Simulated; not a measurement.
# Neighbours in LaCo₅, shell by shell

LaCo₅ in the hexagonal space group P6/mmm, a = 4.936 Å and c = 3.926 Å. Cell and atoms were relaxed with PBEsol.

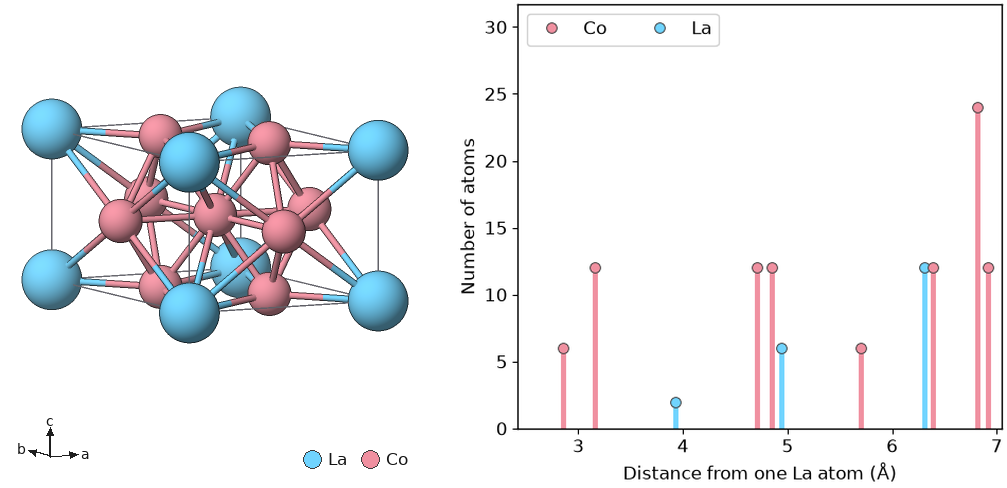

Counting outward from one La, the atoms come in shells: 6 Co at 2.85 Å, 12 Co at 3.15 Å, 2 La at 3.93 Å and 12 Co at 4.70 Å. A pair distribution function has its peaks at these distances, each broadened by the atoms' motion. The nearest other La atoms lie 3.93 Å away, 1.38 times as far as the first shell.

| distance (Å) | element | atoms |
| --- | --- | --- |
| 2.850 | Co | 6 |
| 3.153 | Co | 12 |
| 3.926 | La | 2 |
| 4.704 | Co | 12 |
| 4.851 | Co | 12 |
| 4.936 | La | 6 |
| 5.699 | Co | 6 |
| 6.307 | La | 12 |
| 6.385 | Co | 12 |
| 6.818 | Co | 24 |
| 6.920 | Co | 12 |

Cost of the run (cell relaxation, PBEsol, spin-polarised, LaCo5, 6 atoms, k-mesh 6×6×8, cutoff 420 eV): 52 s of wall time on 8 threads of Arm Neoverse V1, shared host.
